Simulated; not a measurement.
# Gap against volume in R-3 (COD entry) Li6TeO6, displaced supercell (156 atoms)

The cell holds 156 atoms: 72 Li, 12 Te and 72 O. Cell: a = 15.551 Å, b = 15.552 Å, c = 6.854 Å, α = 90.0°, β = 90.0°, γ = 120.0°. It derives from Li6TeO6 (R-3, COD entry), repeated 2×2×1. The starting structure: R-3 (COD entry) Li6TeO6 (cell 7.92, 7.92, 6.964, 90, 90, 120), 2 x 2 x 1 conventional cells; every coordinate displaced by a Gaussian of 0.05 Å.

Calculated with an electronic-structure code: Kohn-Sham DFT, LDA, PAW (set soft_2), plane waves; cutoff 420 eV, k-mesh 1×1×2, fermi-dirac smearing of 0.05 eV. The relaxed cell was scaled evenly and the atoms were relaxed at each volume. The gap is that between the highest filled and the lowest empty Kohn-Sham level on the run's k-points.

```
volume (Å³/atom)  gap (eV)
          8.2824               3.757
          8.6505                3.58
          8.9265                   ?
          9.2026               3.358
          9.4787               3.268
          9.7548               3.189
```

**Question.** Fit a straight line in ln V to the rows given and interpolate to the withheld row.

**Working.**

A volume deformation potential makes the spacing linear in u = ln(V/V0), with V0 = 9.2026 Å³ the relaxed volume; v is the spacing.

| u = ln(V/V0) | v (eV) |
| --- | --- |
| -0.105360 | 3.7567 |
| -0.0618754 | 3.58 |
| 0 | 3.3577 |
| 0.0295591 | 3.2684 |
| 0.0582685 | 3.1886 |

With n = 5: mean u = -0.0158816, mean v = 3.43028, Σ(u − ū)² = 0.017937, Σ(u − ū)(v − v̄) = -0.062523. Slope b = -0.062523 / 0.017937 = -3.4857; intercept a = v̄ − b ū = 3.3749.

At the withheld volume u = -0.03046, and v = a + b u.

Prediction at 8.9265: 3.481 eV. The run gave 3.460 eV, so the fit is high by 0.021 eV (0.61 % of the value).

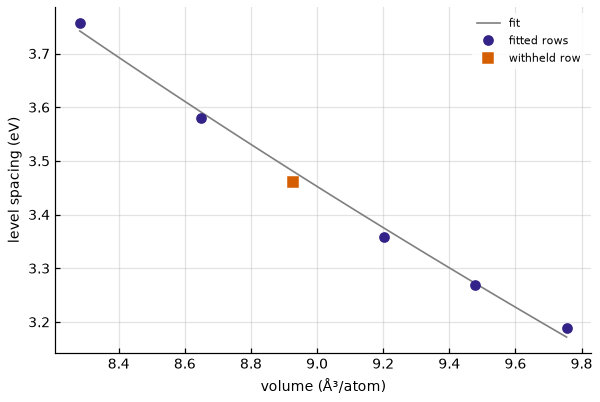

The fit, the rows that it rests on and the withheld row.

The slope, -3.49 eV, says that the spacing narrows on expansion. Among the rows given, the largest miss of the fit is at 9.2026, by 0.017 eV (3.0 % of the range of the table).

Limits: The table spans 16 % in volume, wide for a linear law. Local or semilocal functionals tend to put gaps under measured ones. The mesh needn't hold the band edges. Spin–orbit coupling is left out, which matters for the levels of the heavy elements.

Wall times in the study that this comes from, which may hold more runs than are used here (LDA, Li6TeO6, 156 atoms, k-mesh 1×1×2, cutoff 420 eV), all on 4 threads of Arm Neoverse V2, shared host:

| run | runs | wall time |
| --- | --- | --- |
| SCF and DOS | 1 | 1.9 min |
| relaxation of atoms | 5 | 3.3 to 6.4 min each |

[Logs are printed without paths, hosts, clocks, repeated set-up lines and the standing remarks that a program may print on its own settings, such as how far it seeks lower states.]

[Hosts, paths, dates, database ids (printed as entryN), source tags and the programs' standing remarks are cut or masked in the printed files.]
